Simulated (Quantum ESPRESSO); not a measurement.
## O K ELNES/XANES of LiLuO2 (R-3m) from DFT

Aim: the near-edge shape at the O K edge of LiLuO2 (R-3m), and what the core hole does to it.

Calculated with Quantum ESPRESSO 7.5; X-ray absorption near-edge structure, plane-wave PAW LDA, one-electron final states by a Lanczos continued fraction, without spin-orbit coupling.

## Step 1: The structure

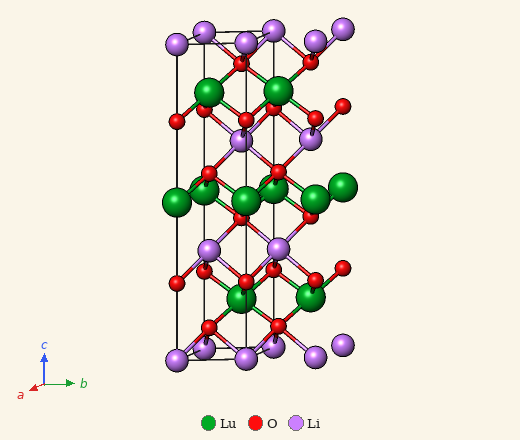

Start, viewed slightly off an axis; lutetium green, oxygen red, lithium purple. 1×2×1 cells are drawn. This picture shows the conventional cell, with its axes. Bonds to atoms that aren't drawn are left out. Some periodic images of atoms are drawn too.

Structure file:

```cif
data_structure
_symmetry_space_group_name_H-M 'P 1'
_symmetry_Int_Tables_number 1
_cell_length_a 5.3758
_cell_length_b 5.3758
_cell_length_c 5.3758
_cell_angle_alpha 35.456
_cell_angle_beta 35.456
_cell_angle_gamma 35.456
_cell_volume 46.71
loop_
_atom_site_label
_atom_site_type_symbol
_atom_site_fract_x
_atom_site_fract_y
_atom_site_fract_z
_atom_site_occupancy
Lu1 Lu 0.50000 0.50000 0.50000 1
O2 O 0.75611 0.75611 0.75611 1
O3 O 0.24389 0.24389 0.24389 1
Li4 Li 0.00000 0.00000 0.00000 1
```

## Step 2: Ground state of the crystal

The ground state comes first: it tells whether the system has a gap, which decides how the excited electron is treated.

scf.in

```
&control
   calculation='scf', prefix='x', pseudo_dir='../pp', outdir='tmp', tprnfor=.true.
/
&system
   ibrav=0, nat=4, ntyp=4, nbnd=17
   ecutwfc=50, ecutrho=380
   occupations='smearing', smearing='mv', degauss=0.015
/
&electrons
   conv_thr=4.0e-08, electron_maxstep=120
   mixing_beta=0.5
/
ATOMIC_SPECIES
Lu 1.0 Lu.lda-spdn-kjpaw.UPF
O3 1.0 O.lda-n-kjpaw.UPF
O 1.0 O.lda-n-kjpaw.UPF
Li 1.0 Li.lda-sl-kjpaw.UPF
CELL_PARAMETERS angstrom
  1.63691783 0.94507495 5.03252647
  -1.63691783 0.94507495 5.03252647
  0.00000000 -1.89014990 5.03252647
ATOMIC_POSITIONS crystal
Lu   0.50000000 0.50000000 0.50000000
O3   0.75611300 0.75611300 0.75611300
O    0.24388700 0.24388700 0.24388700
Li   0.00000000 0.00000000 0.00000000
K_POINTS automatic
10 10 10 0 0 0
```

Lu.lda-spdn-kjpaw.ld1.in

```
&input
   title='Lu', zed=71., rel=1, iswitch=3, dft='PZ',
   config='[Xe] 4f14.0 5d1.0 6s1.5 6p0.5'
/
&inputp
   file_pseudopw='Lu.lda-spdn-kjpaw.UPF', author='',
   lpaw=.true.,
   pseudotype=3,
   lloc=-1,
   rcloc=1.8,
   which_augfun='PSQ',
   rmatch_augfun_nc=.true.,
   nlcc=.true.,
   new_core_ps=.true.,
   rcore=1.1,
   tm=.true.,
   lgipaw_reconstruction=.true., use_paw_as_gipaw=.true.
/
6
5S  1  0  2.00  0.00  1.10  1.40  0.0
6S  2  0  1.50  0.00  1.10  1.40  0.0
5P  2  1  6.00  0.00  1.10  1.50  0.0
6P  3  1  0.50  0.00  1.10  1.50  0.0
5D  3  2  1.00  0.00  1.10  2.00  0.0
5D  3  2  0.00  2.00  1.10  2.00  0.0
```

O.lda-n-kjpaw.ld1.in

```
&input
   title='O', zed=8., rel=1, iswitch=3, dft='PZ',
   config='[He] 2s2 2p4'
/
&inputp
   file_pseudopw='O.lda-n-kjpaw.UPF', author='',
   lpaw=.true.,
   pseudotype=3,
   lloc=-1,
   rcloc=1.1,
   which_augfun='PSQ',
   rmatch_augfun_nc=.true.,
   nlcc=.true.,
   new_core_ps=.true.,
   rcore=0.7,
   tm=.true.,
   lgipaw_reconstruction=.true., use_paw_as_gipaw=.true.
/
4
2S  1  0  2.00  0.00  1.00  1.30  0.0
2S  1  0  0.00  1.00  1.00  1.30  0.0
2P  2  1  4.00  0.00  0.90  1.35  0.0
2P  2  1  0.00  0.05  0.90  1.35  0.0
```

Li.lda-sl-kjpaw.ld1.in

```
&input
   title='Li', zed=3., rel=1, iswitch=3, dft='PZ',
   config='[He] 2s1 2p0'
/
&inputp
   file_pseudopw='Li.lda-sl-kjpaw.UPF', author='',
   lpaw=.true.,
   pseudotype=3,
   lloc=-1,
   rcloc=1.0,
   which_augfun='PSQ',
   rmatch_augfun_nc=.true.,
   tm=.true.,
   lgipaw_reconstruction=.true., use_paw_as_gipaw=.true.
/
4
1S  1  0  2.00  0.00  0.80  1.55  0.0
2S  2  0  1.00  0.00  0.80  1.55  0.0
2P  2  1  0.00  0.00  0.85  2.00  0.0
2P  2  1  0.00  1.00  0.85  2.00  0.0
```

Launch:

```console
> OMP_NUM_THREADS=1 mpirun --oversubscribe --bind-to none -np 4 pw.x -nk 4 -in scf.in > scf.out
```

The log of the run:

```text
     [... banner and references ...]
using ibrav=0 with symmetry is DISCOURAGED, use correct ibrav instead

     G-vector sticks info
     --------------------

     Using Slab Decomposition

     bravais-lattice index     =            0
     lattice parameter (alat)  =      10.1587  a.u.
     unit-cell volume          =     315.2296 (a.u.)^3
     number of atoms/cell      =            4
     number of atomic types    =            4
     number of electrons       =        26.00
     number of Kohn-Sham states=           17
     kinetic-energy cutoff     =      50.0000  Ry
     charge density cutoff     =     380.0000  Ry
     scf convergence threshold =      4.0E-08
     mixing beta               =       0.5000
     number of iterations used =            8  plain     mixing
     Exchange-correlation= SLA  PZ   NOGX NOGC
                           (   1   1   0   0   0   0   0)

     celldm(1)=  10.158748  celldm(2)=   0.000000  celldm(3)=   0.000000
     celldm(4)=   0.000000  celldm(5)=   0.000000  celldm(6)=   0.000000

     crystal axes: (cart. coord. in units of alat)
               a(1) = (   0.304499   0.175802   0.936148 )
               a(2) = (  -0.304499   0.175802   0.936148 )
               a(3) = (   0.000000  -0.351605   0.936148 )

     reciprocal axes: (cart. coord. in units 2 pi/alat)
               b(1) = (  1.642043  0.948034  0.356069 )
               b(2) = ( -1.642043  0.948034  0.356069 )
               b(3) = ( -0.000000 -1.896068  0.356069 )

     PseudoPot. #1 for Lu:     Pseudo is Projector augmented-wave + core cor, Zval = 11.0

     ../pp/O.lda-n-kjpaw.UPF
     Pseudo is Projector augmented-wave + core cor, Zval =  6.0
     Shape of augmentation charge: PSQ
     Using radial grid of 1095 points,  4 beta functions with:
                l(1) =   0
                l(2) =   0
                l(3) =   1
                l(4) =   1
     Q(r) pseudized with 0 coefficients

     ../pp/O.lda-n-kjpaw.UPF
     Pseudo is Projector augmented-wave + core cor, Zval =  6.0
     Shape of augmentation charge: PSQ
     Using radial grid of 1095 points,  4 beta functions with:
                l(1) =   0
                l(2) =   0
                l(3) =   1
                l(4) =   1
     Q(r) pseudized with 0 coefficients

     PseudoPot. #4 for Li:     Pseudo is Projector augmented-wave, Zval =  3.0

     atomic species   valence    mass     pseudopotential
     Lu               11.00     1.00000     Lu( 1.00)
     O3                6.00     1.00000     O ( 1.00)
     O                 6.00     1.00000     O ( 1.00)
     Li                3.00     1.00000     Li( 1.00)

      6 Sym. Ops. (no inversion) found

   Cartesian axes

     site n.     atom                  positions (alat units)
         1        Lu     tau(   1) = (   0.0000000   0.0000000   1.4042227  )
         2        O3     tau(   2) = (   0.0000000   0.0000000   2.1235021  )
         3        O      tau(   3) = (  -0.0000000  -0.0000000   0.6849433  )
         4        Li     tau(   4) = (   0.0000000   0.0000000   0.0000000  )

     number of k points=   116  Marzari-Vanderbilt smearing, width (Ry)=  0.0150

     Number of k-points >= 100: set verbosity='high' to print them.

     Dense  grid:    39515 G-vectors     FFT dimensions: (  64,  64,  64)

     Smooth grid:    14983 G-vectors     FFT dimensions: (  45,  45,  45)

     Initial potential from superposition of free atoms

     starting charge      25.9813, renormalised to      26.0000
     Starting wfcs are   26 randomized atomic wfcs
     Checking if some PAW data can be deallocated...

     per-process dynamical memory:    63.2 Mb

     Self-consistent Calculation

     iteration #  1     ecut=    50.00 Ry     beta= 0.50
     Davidson diagonalization with overlap
     ethr =  1.00E-02,  avg # of iterations =  2.2

     total energy              =    -746.27748185 Ry
     estimated scf accuracy    <       0.94170327 Ry

     iteration #  2     ecut=    50.00 Ry     beta= 0.50
     Davidson diagonalization with overlap
     ethr =  3.62E-03,  avg # of iterations =  2.6

     total energy              =    -746.63927472 Ry
     estimated scf accuracy    <       0.30574743 Ry

     iteration #  3     ecut=    50.00 Ry     beta= 0.50
     Davidson diagonalization with overlap
     ethr =  1.18E-03,  avg # of iterations =  2.0

     total energy              =    -746.69177101 Ry
     estimated scf accuracy    <       0.01825873 Ry

     iteration #  4     ecut=    50.00 Ry     beta= 0.50
     Davidson diagonalization with overlap
     ethr =  7.02E-05,  avg # of iterations = 11.2

     total energy              =    -746.72517896 Ry
     estimated scf accuracy    <       0.00433759 Ry

     iteration #  5     ecut=    50.00 Ry     beta= 0.50
     Davidson diagonalization with overlap
     c_bands:  4 eigenvalues not converged
     c_bands:  1 eigenvalues not converged
     c_bands:  1 eigenvalues not converged
     ethr =  1.67E-05,  avg # of iterations = 12.7

     total energy              =    -746.73207418 Ry
     estimated scf accuracy    <       0.00013612 Ry

[...]
c_bands:  3 eigenvalues not converged
     c_bands:  3 eigenvalues not converged
[...]
c_bands:  4 eigenvalues not converged
     c_bands:  2 eigenvalues not converged
[...]
c_bands:  4 eigenvalues not converged
[...]
total energy              =    -746.73456584 Ry
[...]
iteration # 12     ecut=    50.00 Ry     beta= 0.50
     Davidson diagonalization with overlap
     ethr =  3.08E-10,  avg # of iterations =  7.4

     total energy              =    -746.73456584 Ry
     estimated scf accuracy    <       0.00000024 Ry

     iteration # 13     ecut=    50.00 Ry     beta= 0.50
     Davidson diagonalization with overlap
     ethr =  3.08E-10,  avg # of iterations =  2.1

     total energy              =    -746.73456583 Ry
     estimated scf accuracy    <       0.00000009 Ry

     iteration # 14     ecut=    50.00 Ry     beta= 0.50
     Davidson diagonalization with overlap
     ethr =  3.08E-10,  avg # of iterations =  2.0

     End of self-consistent calculation

     Number of k-points >= 100: set verbosity='high' to print the bands.

     the Fermi energy is     8.5635 ev

!    total energy              =    -746.73456582 Ry
     total all-electron energy =    -29424.110364 Ry
     estimated scf accuracy    <       0.00000002 Ry
     smearing contrib. (-TS)   =       0.00000000 Ry
     internal energy E=F+TS    =    -746.73456582 Ry

     The total energy is F=E-TS. E is the sum of the following terms:
     one-electron contribution =     -47.62876077 Ry
     hartree contribution      =      36.78414403 Ry
     xc contribution           =     -74.19220097 Ry
     ewald contribution        =    -117.11943604 Ry
     one-center paw contrib.   =    -544.57831207 Ry

     convergence has been achieved in  14 iterations

     Forces acting on atoms (cartesian axes, Ry/au):

     atom    1 type  1   force =     0.00000000   -0.00000000    0.00001256
     atom    2 type  2   force =     0.00000000    0.00000000    0.03006618
     atom    3 type  3   force =    -0.00000000    0.00000000   -0.03005545
     atom    4 type  4   force =     0.00000000    0.00000000   -0.00002329

     Total force =     0.042512     Total SCF correction =     0.000314

     XML data file, charge density, pseudopotentials, collected wavefunctions

=------------------------------------------------------------------------------=
   JOB DONE.
=------------------------------------------------------------------------------=
```

Run time: 51 s. Hardware: 4 MPI ranks of AMD EPYC 9R45, shared host; peak memory 0.12 GiB.

Absorbing atoms carry a label of their own (element plus a letter or digit), as the spectrum program needs them as separate species.

The mesh shows a gap of 4.70 eV, so the hole is first treated in a charged cell, without the excited electron.

## Step 3: Spectrum without a core hole, O atom 2

Without a hole the spectrum is the empty density of states of the right symmetry on the absorber, weighted by matrix elements. It needs only the small cell and serves as the baseline.

The absorber has 3 Lu at 2.22 Å and 3 Li at 2.32 Å (distorted octahedral, site symmetry 3m).

xspectra.in

```
&input_xspectra
   calculation='xanes_dipole', edge='K'
   prefix='x', outdir='tmp', xiabs=2, xe0=8.9521
   xonly_plot=.false., x_save_file='xanes.sav'
   xniter=3000, xcheck_conv=20, xerror=0.005
   xcoordcrys=.false., xepsilon(1)=1, xepsilon(2)=0, xepsilon(3)=0
/
&plot
   xnepoint=413, xemin=-10, xemax=45, terminator=.true., cut_occ_states=.true.
   xgamma=0.4
/
&pseudos
   filecore='../O.wfc'
/
&cut_occ
   cut_desmooth=0.1, cut_stepl=0.05, cut_stepu=0.05, cut_ierror=1e-5
/
8 8 8 0 0 0
```

Launch:

```console
> OMP_NUM_THREADS=1 mpirun --oversubscribe --bind-to none -np 4 xspectra.x -nk 4 -in xspectra.in > xspectra.out
```

The log of the run:

```text
     [... banner and references ...]
Reading input_file

     calculation: xanes_dipole

     xepsilon  [cartesian coordinates]:   1.000000   0.000000   0.000000

     xonly_plot: FALSE
        => complete calculation: Lanczos + spectrum plot

     filecore (core-wavefunction file): ../O.wfc

     main plot parameters:
        cut_occ_states: TRUE
        gamma_mode:  constant
        -> using xgamma [eV]:  0.40
        xemin [eV]: -10.00
        xemax [eV]:  45.00
        xnepoint:  413
        xe0 [eV]:   8.952100 (energy zero read in input file)

[...]
Results of STEP 1 successfully written in x_save_file
     x_save_file name:
     ->  xanes.sav
     x_save_file version:  2

     ... End STEP 1 ...

     ... Begin STEP 2 ...

     The spectrum is calculated using the following parameters:
        xe0 [eV]:    8.9521
        the occupied states are elimintate from the spectrum
        xemin [eV]: -10.00
        xemax [eV]:  45.00
        xnepoint:  413
        constant broadening parameter [eV]:    0.400
        Core level energy [eV]:  -543.1
         (from electron binding energy of neutral atoms in X-ray data booklet)

     Cross-section successfully written in xanes.dat

     ... End STEP 2 ...

                                END JOB XSpectra
```

The job ended after 70 s (4 MPI ranks; peak memory 0.11 GiB).

The O K spectrum, O atom 2, no core hole (energy from the lowest empty level; intensity scaled to a mean of 1 over the first 20 eV; the points at xe0, where the cut of filled states can leave a spike, are interpolated; polarised curves are means over the symmetry-equivalent atoms):

```
E (eV)  isotropic  ε ⊥ c  ε ∥ c
  -2.0       0.07   0.06   0.08
  -0.5       0.18   0.15   0.23
   1.0       1.02   0.89   1.27
   2.5       1.70   1.66   1.79
   4.0       1.18   1.22   1.10
   5.5       0.89   0.98   0.71
   7.0       2.03   2.12   1.85
   8.5       2.33   2.35   2.28
  10.0       1.35   1.35   1.35
  11.5       0.68   0.50   1.04
  13.0       0.41   0.38   0.49
  14.5       0.46   0.52   0.34
  16.0       0.43   0.41   0.48
  17.5       0.35   0.38   0.30
  19.0       0.46   0.53   0.33
  20.5       0.60   0.60   0.59
  22.0       0.81   0.81   0.81
  23.5       0.76   0.70   0.90
  25.0       0.99   1.11   0.75
  26.5       1.33   1.34   1.33
  28.0       0.90   0.68   1.34
  29.5       0.57   0.53   0.64
  31.0       0.46   0.41   0.56
```

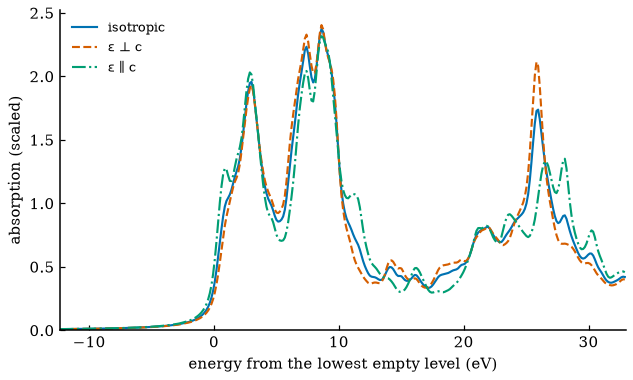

The O K edge, O atom 2, no core hole: main maxima at 3.0, 7.4 and 8.6 eV.

Main maxima below 24 eV (height): 3.0 eV (1.96), 7.4 eV (2.23), 8.6 eV (2.37), 14.1 eV (0.50) and 22.0 eV (0.81). A K edge sees empty p states on the absorber.

## Step 4: Another broadening

The final state's lifetime shortens with energy, so measured features broaden above the edge; the saved Lanczos coefficients are redrawn with a width that grows.

xspectra_plot.in

```
&input_xspectra
   calculation='xanes_dipole', edge='K'
   prefix='x', outdir='tmp', xiabs=2, xe0=8.9521
   xonly_plot=.true., x_save_file='xanes.sav'
   xniter=3000, xcheck_conv=20, xerror=0.005
   xcoordcrys=.false., xepsilon(1)=1, xepsilon(2)=0, xepsilon(3)=0
/
&plot
   xnepoint=413, xemin=-10, xemax=45, terminator=.true., cut_occ_states=.true.
   gamma_mode='variable', gamma_energy(1)=4, gamma_energy(2)=25, gamma_value(1)=0.3, gamma_value(2)=2.5
/
&pseudos
   filecore='../O.wfc'
/
&cut_occ
   cut_desmooth=0.1, cut_stepl=0.05, cut_stepu=0.05, cut_ierror=1e-5
/
8 8 8 0 0 0
```

Launch:

```console
> OMP_NUM_THREADS=1 xspectra.x -in xspectra_plot.in > xspectra_plot.out
```

The log of the run:

```text
     [... banner and references ...]
Reading input_file
     -------------------------------------------------------------------------

     calculation: xanes_dipole

     xonly_plot: TRUE
        => only the spectrum plot

     main plot parameters:
        cut_occ_states: TRUE
        gamma_mode:  variable
        -> first, constant up to point ( 4.00, 0.30) [eV]
        -> then, linear up to point (25.00, 2.50) [eV]
        -> finally, constant up to xemax
        xemin [eV]: -10.00
        xemax [eV]:  45.00
        xnepoint:  413
[...]
xemin [eV]: -10.00
        xemax [eV]:  45.00
        xnepoint:  413
        energy-dependent broadening parameter:
         -> first, constant up to point ( 4.00, 0.30) [eV]
         -> then, linear up to point (25.00, 2.50) [eV]
         -> finally, constant up to xemax
        Core level energy [eV]:  -543.1
         (from electron binding energy of neutral atoms in X-ray data booklet)

     Cross-section successfully written in xanes.dat

     -------------------------------------------------------------------------
                                END JOB XSpectra
     -------------------------------------------------------------------------
[key lines of the parts left out:]
Fermi level [eV]:   6.6045
```

Elapsed: 8.2 s, on 1 MPI rank; peak memory 0.07 GiB.

With a Lorentzian half width 0.3 eV up to 4 eV, rising linearly to 2.5 eV at 25 eV (counted from xe0, 2.3 eV below the zero used here), the maxima are 2.9 eV (1.89) and 8.3 eV (1.83).

## Step 5: Supercell without a hole, the energy reference

The photon energy needs a difference of total energies, so the cell and mesh of the coming hole run are first run without a hole.

scf.in

```
&control
   calculation='scf', prefix='x', pseudo_dir='../pp', outdir='tmp', tprnfor=.true.
/
&system
   ibrav=0, nat=16, ntyp=3, nbnd=56
   ecutwfc=50, ecutrho=380
   occupations='fixed'
/
&electrons
   conv_thr=1.6e-07, electron_maxstep=120
   mixing_beta=0.5
/
ATOMIC_SPECIES
Lu 1.0 Lu.lda-spdn-kjpaw.UPF
O 1.0 O.lda-n-kjpaw.UPF
Li 1.0 Li.lda-sl-kjpaw.UPF
CELL_PARAMETERS angstrom
  0.00000000 3.78029980 5.03252647
  -3.27383566 1.89014990 -5.03252647
  -3.27383566 -1.89014990 5.03252647
ATOMIC_POSITIONS crystal
Lu   0.50000000 0.50000000 0.50000000
Lu   0.00000000 0.50000000 0.00000000
Lu   0.50000000 0.00000000 0.00000000
Lu   0.00000000 0.00000000 0.50000000
O    0.75611300 0.24388700 0.75611300
O    0.25611300 0.24388700 0.25611300
O    0.75611300 0.74388700 0.25611300
O    0.25611300 0.74388700 0.75611300
O    0.24388700 0.75611300 0.24388700
O    0.74388700 0.75611300 0.74388700
O    0.24388700 0.25611300 0.74388700
O    0.74388700 0.25611300 0.24388700
Li   0.00000000 0.00000000 0.00000000
Li   0.50000000 0.00000000 0.50000000
Li   0.00000000 0.50000000 0.50000000
Li   0.50000000 0.50000000 0.00000000
K_POINTS automatic
4 4 4 0 0 0
```

Launch:

```console
> OMP_NUM_THREADS=1 mpirun --oversubscribe --bind-to none -np 4 pw.x -nk 4 -in scf.in > scf.out
```

The log of the run:

```text
     [... banner and references ...]
[banner, memory and clock lines left out]
Found identity + (  0.5000 -0.0000  0.5000) symmetry
     This is a supercell, fractional translations are disabled
     using ibrav=0 with symmetry is DISCOURAGED, use correct ibrav instead

     G-vector sticks info

     bravais-lattice index     =            0
     lattice parameter (alat)  =      11.8943  a.u.
     unit-cell volume          =    1260.9186 (a.u.)^3
     number of atoms/cell      =           16
[...]
Forces acting on atoms (cartesian axes, Ry/au):

     atom    1 type  1   force =    -0.00000000    0.00000000    0.00000000
     atom    2 type  1   force =    -0.00000000    0.00000000   -0.00000000
     atom    3 type  1   force =    -0.00000000   -0.00000000    0.00000000
[...]
atom   15 type  3   force =     0.00000000   -0.00000000    0.00000000
     atom   16 type  3   force =     0.00000000   -0.00000000   -0.00000000

     Total force =     0.085027     Total SCF correction =     0.000397

     XML data file, charge density, pseudopotentials, collected wavefunctions
[key lines of the parts left out:]
!    total energy              =   -2986.93826151 Ry
convergence has been achieved in  15 iterations
```

Run time: 77 s. Hardware: 4 MPI ranks; peak memory 0.32 GiB.

Reference energy: -1601341.664 eV with the cores included.

(Part 1 of 3 ends here.)

[Banner, clock and machine lines of the logs are left out without a mark of their own.]

[Logs are printed without paths, hosts, clocks, repeated set-up lines and the standing remarks that a program may print on its own settings, such as how far it seeks lower states.]

[Hosts, paths, dates, database ids (printed as entryN), source tags and the programs' standing remarks are cut or masked in the printed files.]

[Lists of maxima count a maximum above −3 eV only where it reaches 4 % of the highest in the window and stands out from its surroundings by 2 % of it (1.5 % where it reaches 55 %); shoulders and weaker maxima are passed over, and of the rest the first, up to two pre-edge ones and the few strongest are named.]
